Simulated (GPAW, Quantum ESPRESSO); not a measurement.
# ZnO (zincite, P6_3mc): the Zn K absorption edge, part 2 of 3

Aim: the Zn K edge of ZnO (zincite, P6_3mc) by two routes, a Lanczos recursion (XSpectra) and a sum over empty bands (GPAW), to see which features are robust.

Quantum ESPRESSO 7.5 and GPAW 26.7.0; core-hole supercells, plane-wave PAW LDA.

So far. Step 10 (Excitation energy, Zn atom 1 (Quantum ESPRESSO)): The total-energy difference is 9676.95 eV. With the free-atom term of -30.82 eV for this edge, the photon energy is 9646.13 eV. Step 11 (The field without a hole (GPAW)): The mesh shows a gap of 0.71 eV, so the hole is first treated in a charged cell, without the excited electron.

**12. Spectrum without a core hole, Zn atom 1 (GPAW)**

Without a hole the spectrum is the empty density of states of the right symmetry on the absorber, weighted by matrix elements. It needs only the small cell and serves as the baseline. The data set with a hole of occupation 0 only carries the core orbital.

File xas.py:

```python
import numpy as np
from ase import Atoms
from ase.parallel import parprint, paropen
from gpaw import GPAW, PW, FermiDirac, Mixer, MixerDif, setup_paths
from gpaw.test import gen
setup_paths.insert(0, '.')
gen('Zn', name='nch1s', xcname='LDA', corehole=(1, 0, 0), write_xml=True)
from gpaw.mpi import world
world.barrier()

atoms = Atoms('Zn2O2',
    cell=[[3.249308, 0, 0],
     [-1.624654, 2.81398327, 0],
     [0, 0, 5.205709]],
    scaled_positions=[[0.66666667, 0.33333333, 0],
     [0.33333333, 0.66666667, 0.5],
     [0.33333333, 0.66666667, 0.87901],
     [0.66666667, 0.33333333, 0.37901]],
    pbc=True)
atoms.calc = calc = GPAW(legacy_gpaw=True, mode=PW(500, force_complex_dtype=True), xc='LDA', setups={0: 'nch1s'},
    kpts={'size': (9, 9, 5), 'gamma': True}, occupations=FermiDirac(0.02),
    charge=0, mixer=Mixer(0.1, 5, 50), maxiter=150,
    convergence={'density': 0.0001, 'eigenstates': 1e-6}, txt='scf.txt')
energy = atoms.get_potential_energy() + calc.get_reference_energy()
ef = calc.get_fermi_level()
out = dict(energy=energy, fermi=ef, forces=atoms.get_forces().tolist())
parprint(f'all-electron energy {energy:.4f} eV, Fermi level {ef:.4f} eV')
ev = np.array([[calc.get_eigenvalues(k, s) for k in range(len(calc.get_ibz_k_points()))] for s in range(calc.get_number_of_spins())])
out['homo'], out['lumo'], out['counts'] = ev[ev < ef].max(), ev[ev > ef].min(), sorted(set((ev < ef).sum((0, 2)).tolist()))
out['filled'] = (ev[:, 0] < ef).sum(1).tolist()

from ase.units import Ha
from gpaw.xas import dipole_matrix_elements
nb = int(calc.get_number_of_electrons() / 2) + 32
top = nb
nscf = calc.fixed_density(kpts={'size': (8, 8, 5), 'gamma': True},
    convergence={'eigenstates': 1.0}, txt='nscf.txt')
nscf.diagonalize_full_hamiltonian(nbands=nb)
cell = atoms.cell.array
ops = [cell.T @ U.T @ np.linalg.inv(cell.T) for U in nscf.wfs.kd.symmetry.op_scc]
filled = [18]  # bands filled in the ground state, by spin
E = np.arange(-25, 34, 0.1)
fwhm = np.interp(E, [4, 25], [1.67, 3.5])
Y, X, zero, highest = 0, 0, 1e9, 1e9
for spin in range(nscf.get_number_of_spins()):
    wfs = nscf.wfs
    mine = wfs.bd.get_slice()  # this rank's bands
    A = dipole_matrix_elements(wfs.setups[0])
    eps = np.zeros((wfs.kd.nibzkpts, nb))
    d = np.zeros((3, A.shape[1], wfs.kd.nibzkpts, nb), complex)
    for kpt in wfs.kpt_u:
        if kpt.s == spin and 0 in kpt.P_ani:
            eps[kpt.k, mine] = kpt.eps_n * Ha
            d[:, :, kpt.k, mine] = (kpt.weight * wfs.nspins / 2) ** 0.5 * np.inner(A, kpt.P_ani[0])
    world.sum(eps)
    world.sum(d)
    T = np.einsum('amkn,bmkn->abkn', d, d.conj()).real
    T = sum(np.einsum('ai,ijkn,bj->abkn', R, T, R) for R in ops) / len(ops)
    empty = np.ones_like(eps, bool) & (np.arange(nb) >= filled[spin])
    zero, highest = min(zero, eps[empty].min()), min(highest, eps[:, top - 1].min())
    lines = [(eps, T, empty)] if spin == 0 else lines + [(eps, T, empty)]
for eps, T, empty in lines:
    f = np.einsum('aakn->akn', T).reshape(3, -1)
    x = eps.ravel() - zero
    w = np.interp(x, E, fwhm) / 2.35482
    g = np.exp(-0.5 * ((E[:, None] - x) / w) ** 2) / (w * (2 * np.pi) ** 0.5)
    Y = Y + (f * empty.ravel()) @ g.T
    X = X + (f * ~empty.ravel()) @ g.T
out.update(E=E.round(2).tolist(), xas=Y.tolist(), xes=X.tolist(), zero=zero, valid=highest - zero, nk=len(eps), nb=nb)
for i in range(0, len(E), 10):
    parprint(f'{E[i]:7.2f}', *(f'{v:10.3e}' for v in Y[:, i]))
import json
with paropen('out.json', 'w') as f:
    json.dump(out, f)
```

On the command line:

```bash
OMP_NUM_THREADS=1 mpirun -n 4 gpaw python xas.py
```

The Zn K spectrum, Zn atom 1, no core hole (energy from the lowest empty level; intensity scaled to a mean of 1 over the first 20 eV; polarised curves are means over the symmetry-equivalent atoms):

```csv
E (eV),isotropic,ε ⊥ c,ε ∥ c
-2.0,0.00,0.00,0.00
-0.5,0.00,0.00,0.00
1.0,0.01,0.01,0.01
2.5,0.06,0.06,0.06
4.0,0.24,0.24,0.23
5.5,0.44,0.47,0.39
7.0,0.61,0.60,0.63
8.5,0.83,0.64,1.22
10.0,1.38,1.14,1.85
11.5,2.16,2.47,1.54
13.0,2.50,3.01,1.47
14.5,1.85,1.73,2.08
16.0,1.18,1.01,1.52
17.5,0.87,0.80,1.02
19.0,0.95,0.86,1.14
20.5,1.27,1.13,1.54
22.0,1.43,1.36,1.58
23.5,1.36,1.42,1.24
25.0,1.34,1.50,1.02
26.5,1.30,1.43,1.04
28.0,1.21,1.20,1.21
29.5,1.16,1.10,1.29
31.0,1.10,1.10,1.10
```

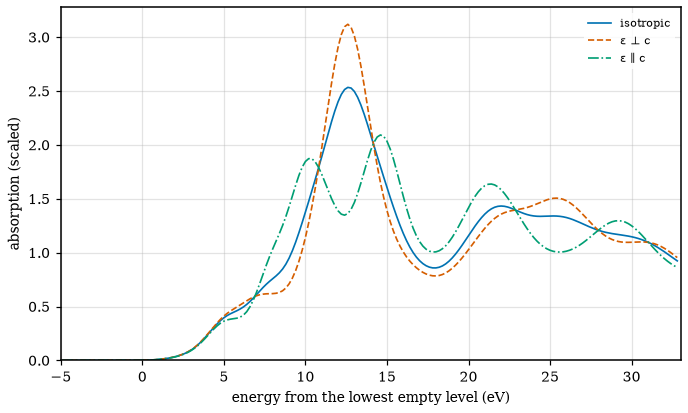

The Zn K edge, Zn atom 1, no core hole: main maxima at 12.6 and 22.0 eV.

Main maxima below 30 eV (height): 12.6 eV (2.53) and 22.0 eV (1.43). 

The same matrix elements for filled bands give the Zn K emission of Zn atom 1 (ground-state approximation; energy from the lowest empty level, largest value 1):

```
E (eV)  emission
 -24.0      0.00
 -22.5      0.00
 -21.0      0.00
 -19.5      0.01
 -18.0      0.21
 -16.5      0.05
 -15.0      0.00
 -13.5      0.00
 -12.0      0.00
 -10.5      0.00
  -9.0      0.00
  -7.5      0.12
  -6.0      0.45
  -4.5      0.28
  -3.0      0.82
  -1.5      0.76
   0.0      0.06
   1.5      0.00
   3.0      0.00
```

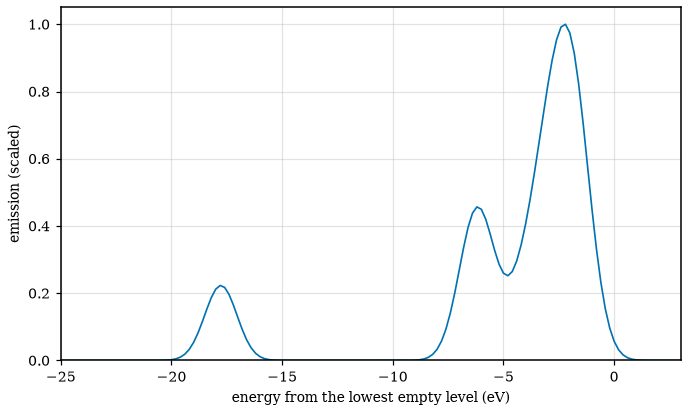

X-ray emission from the filled bands.

Emission maxima: -17.8 eV (0.22), -6.2 eV (0.46) and -2.2 eV (1.00).

**13. Supercell without a hole, the energy reference (GPAW)**

Total energies of two programs can't be mixed, so the cell and mesh of GPAW's hole run get a reference energy of their own.

File scf.py:

```python
import numpy as np
from ase import Atoms
from ase.parallel import parprint, paropen
from gpaw import GPAW, PW, FermiDirac, Mixer, MixerDif, setup_paths
from gpaw.test import gen
setup_paths.insert(0, '.')
gen('Zn', name='nch1s', xcname='LDA', corehole=(1, 0, 0), write_xml=True)
from gpaw.mpi import world
world.barrier()

atoms = Atoms('Zn6O6',
    cell=[[0, -5.62796655, 0],
     [4.873962, -2.81398327, 0],
     [-1.624654, 2.81398327, 5.205709]],
    scaled_positions=[[0.66666667, 0.33333333, 0],
     [0, 0.66666667, 0],
     [0.33333333, 0, 0],
     [0.83333333, 0.16666667, 0.5],
     [0.16666667, 0.5, 0.5],
     [0.5, 0.83333333, 0.5],
     [0.95967, 0.29300333, 0.87901],
     [0.29300333, 0.62633667, 0.87901],
     [0.62633667, 0.95967, 0.87901],
     [0.79300333, 0.45967, 0.37901],
     [0.12633667, 0.79300333, 0.37901],
     [0.45967, 0.12633667, 0.37901]],
    pbc=True)
atoms.calc = calc = GPAW(legacy_gpaw=True, mode=PW(500, force_complex_dtype=True), xc='LDA', setups={0: 'nch1s'},
    kpts={'size': (4, 4, 4), 'gamma': True}, occupations=FermiDirac(0.02),
    charge=0, mixer=Mixer(0.1, 5, 50), maxiter=150,
    convergence={'density': 0.0001, 'eigenstates': 1e-6}, txt='scf.txt')
energy = atoms.get_potential_energy() + calc.get_reference_energy()
ef = calc.get_fermi_level()
out = dict(energy=energy, fermi=ef, forces=atoms.get_forces().tolist())
parprint(f'all-electron energy {energy:.4f} eV, Fermi level {ef:.4f} eV')
ev = np.array([[calc.get_eigenvalues(k, s) for k in range(len(calc.get_ibz_k_points()))] for s in range(calc.get_number_of_spins())])
out['homo'], out['lumo'], out['counts'] = ev[ev < ef].max(), ev[ev > ef].min(), sorted(set((ev < ef).sum((0, 2)).tolist()))
out['filled'] = (ev[:, 0] < ef).sum(1).tolist()
import json
with paropen('out.json', 'w') as f:
    json.dump(out, f)
```

On the command line:

```bash
OMP_NUM_THREADS=1 mpirun -n 4 gpaw python scf.py
```

Reference energy: -304957.790 eV with the cores included.

**14. Spectrum with FCH, Zn atom 1 (GPAW)**

The holes are 5.6 Å apart. The excited electron is left out and a uniform background balances the charge. After the field has converged, empty bands are computed with the density fixed and the dipole matrix elements are summed.

xas.py, as its differences from that of step 12:

```diff
@@ -6,3 +6,3 @@
 setup_paths.insert(0, '.')
-gen('Zn', name='nch1s', xcname='LDA', corehole=(1, 0, 0), write_xml=True)
+gen('Zn', name='fch1s', xcname='LDA', corehole=(1, 0, 1), write_xml=True)
 from gpaw.mpi import world
@@ -10,13 +10,21 @@
 
-atoms = Atoms('Zn2O2',
-    cell=[[3.249308, 0, 0],
-     [-1.624654, 2.81398327, 0],
-     [0, 0, 5.205709]],
+atoms = Atoms('Zn6O6',
+    cell=[[0, -5.62796655, 0],
+     [4.873962, -2.81398327, 0],
+     [-1.624654, 2.81398327, 5.205709]],
     scaled_positions=[[0.66666667, 0.33333333, 0],
-     [0.33333333, 0.66666667, 0.5],
-     [0.33333333, 0.66666667, 0.87901],
-     [0.66666667, 0.33333333, 0.37901]],
+     [0, 0.66666667, 0],
+     [0.33333333, 0, 0],
+     [0.83333333, 0.16666667, 0.5],
+     [0.16666667, 0.5, 0.5],
+     [0.5, 0.83333333, 0.5],
+     [0.95967, 0.29300333, 0.87901],
+     [0.29300333, 0.62633667, 0.87901],
+     [0.62633667, 0.95967, 0.87901],
+     [0.79300333, 0.45967, 0.37901],
+     [0.12633667, 0.79300333, 0.37901],
+     [0.45967, 0.12633667, 0.37901]],
     pbc=True)
-atoms.calc = calc = GPAW(legacy_gpaw=True, mode=PW(500, force_complex_dtype=True), xc='LDA', setups={0: 'nch1s'},
-    kpts={'size': (9, 9, 5), 'gamma': True}, occupations=FermiDirac(0.02),
+atoms.calc = calc = GPAW(legacy_gpaw=True, mode=PW(500, force_complex_dtype=True), xc='LDA', setups={0: 'fch1s'},
+    kpts={'size': (4, 4, 4), 'gamma': True}, occupations=FermiDirac(0.02),
     charge=0, mixer=Mixer(0.1, 5, 50), maxiter=150,
@@ -33,11 +41,10 @@
 from gpaw.xas import dipole_matrix_elements
-nb = int(calc.get_number_of_electrons() / 2) + 32
-top = nb
-nscf = calc.fixed_density(kpts={'size': (8, 8, 5), 'gamma': True},
-    convergence={'eigenstates': 1.0}, txt='nscf.txt')
-nscf.diagonalize_full_hamiltonian(nbands=nb)
+nb = int(calc.get_number_of_electrons() / 2) + 88
+top, nb = nb, nb + 8 + nb // 12
+nscf = calc.fixed_density(kpts={'size': (5, 5, 5), 'gamma': True}, nbands=nb,
+    convergence={'bands': top, 'eigenstates': 5e-3}, maxiter=60, txt='nscf.txt')
 cell = atoms.cell.array
 ops = [cell.T @ U.T @ np.linalg.inv(cell.T) for U in nscf.wfs.kd.symmetry.op_scc]
-filled = [18]  # bands filled in the ground state, by spin
-E = np.arange(-25, 34, 0.1)
+filled = [54]  # bands filled in the ground state, by spin
+E = np.arange(-6, 34, 0.1)
 fwhm = np.interp(E, [4, 25], [1.67, 3.5])
```

On the command line:

```bash
OMP_NUM_THREADS=1 mpirun -n 4 gpaw python xas.py
```

The Zn K spectrum, Zn atom 1, full core hole (charged cell) (energy from the lowest empty level; intensity scaled to a mean of 1 over the first 20 eV; polarised curves are means over the symmetry-equivalent atoms):

```csv
E (eV),isotropic,ε ⊥ c,ε ∥ c
-2.0,0.00,0.00,0.00
-0.5,0.00,0.00,0.00
1.0,0.01,0.01,0.01
2.5,0.06,0.07,0.06
4.0,0.45,0.47,0.41
5.5,0.98,0.99,0.95
7.0,1.29,1.17,1.52
8.5,1.45,1.20,1.94
10.0,1.94,2.03,1.76
11.5,2.25,2.84,1.06
13.0,1.42,1.49,1.28
14.5,1.03,0.72,1.65
16.0,0.70,0.56,0.98
17.5,0.63,0.59,0.70
19.0,0.88,0.82,0.98
20.5,1.16,1.11,1.27
22.0,1.16,1.18,1.12
23.5,1.02,1.11,0.83
25.0,0.91,1.01,0.70
26.5,0.82,0.84,0.78
28.0,0.79,0.73,0.89
29.5,0.80,0.77,0.86
31.0,0.76,0.79,0.71
```

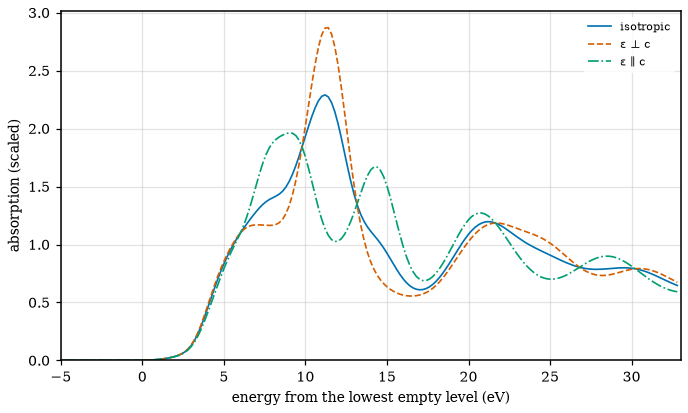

The Zn K edge, Zn atom 1, full core hole (charged cell): main maxima at 11.2 and 21.2 eV.

Main maxima below 30 eV (height): 11.2 eV (2.29) and 21.2 eV (1.20). 

The hole costs E(hole) − E(ground) = 9666.18 eV, and the lowest empty level of the hole cell on the spectrum's mesh lies at 4.08 eV, which puts the zero at 9670.26 eV. With the free-atom term of -30.82 eV for this edge, the photon energy is 9639.44 eV.

**15. Excitation energy, Zn atom 1 (GPAW)**

Changed against the first core-hole run: core hole to XCH, with the smearing that suits a partly filled band.

scf.py, as its differences from that of step 13:

```diff
@@ -6,3 +6,3 @@
 setup_paths.insert(0, '.')
-gen('Zn', name='nch1s', xcname='LDA', corehole=(1, 0, 0), write_xml=True)
+gen('Zn', name='fch1s', xcname='LDA', corehole=(1, 0, 1), write_xml=True)
 from gpaw.mpi import world
@@ -27,5 +27,5 @@
     pbc=True)
-atoms.calc = calc = GPAW(legacy_gpaw=True, mode=PW(500, force_complex_dtype=True), xc='LDA', setups={0: 'nch1s'},
-    kpts={'size': (4, 4, 4), 'gamma': True}, occupations=FermiDirac(0.02),
-    charge=0, mixer=Mixer(0.1, 5, 50), maxiter=150,
+atoms.calc = calc = GPAW(legacy_gpaw=True, mode=PW(500, force_complex_dtype=True), xc='LDA', setups={0: 'fch1s'},
+    kpts={'size': (4, 4, 4), 'gamma': True}, occupations=FermiDirac(0.04),
+    charge=-1, mixer=Mixer(0.1, 5, 50), maxiter=150,
     convergence={'density': 0.0001, 'eigenstates': 1e-6}, txt='scf.txt')
```

On the command line:

```bash
OMP_NUM_THREADS=1 mpirun -n 4 gpaw python scf.py
```

The total-energy difference is 9672.14 eV. With the free-atom term of -30.82 eV for this edge, the photon energy is 9641.32 eV.

(Continued in part 3 of 3.)

[Logs are printed without paths, hosts, clocks, repeated set-up lines and the standing remarks that a program may print on its own settings, such as how far it seeks lower states.]

[Hosts, paths, dates, database ids (printed as entryN), source tags and the programs' standing remarks are cut or masked in the printed files.]

[Lists of maxima count a maximum above −3 eV only where it reaches 4 % of the highest in the window and stands out from its surroundings by 2 % of it (1.5 % where it reaches 55 %); shoulders and weaker maxima are passed over, and of the rest the first, up to two pre-edge ones and the few strongest are named.]
